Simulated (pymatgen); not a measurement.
# AlRu: powder lines of still and of vibrating atoms

AlRu (space group Pm3̄m, No. 221); a = 2.992 Å. The lines were computed for Cu Kα radiation (1.5418 Å) by kinematic theory, once with the atoms at rest and then with B factors that average 0.67 Å², 1.33 Å² and 2.66 Å². Each pattern is scaled to its strongest line; the right panel compares each line with its height for atoms at rest, relative to the line at the lowest angle.

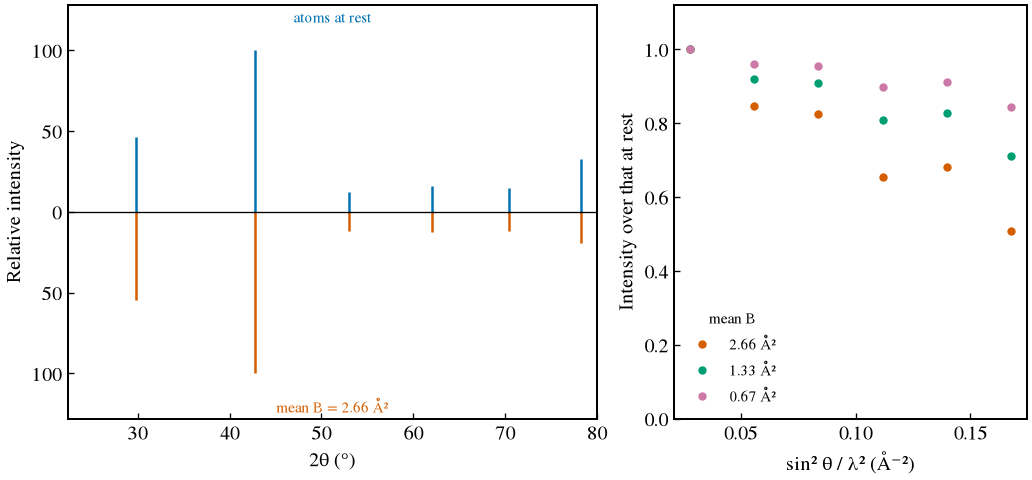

Thermal motion leaves every line where it is and weakens it by exp(−2B sin² θ/λ²), the more the higher the angle. (211) at 78.28°, the line at the highest angle that all runs share, keeps 51 % of its intensity when B averages 2.66 Å², measured against (100) at 29.87°. The formula with that mean B gives 48 %. The difference comes from the atoms' unlike B factors, which weigh differently in each line.

Measured cost of the runs behind these results (pymatgen, X-ray powder pattern, AlRu): 4 runs, 2.5 to 2.6 s each, on 1 thread of Arm Neoverse N1, shared host.
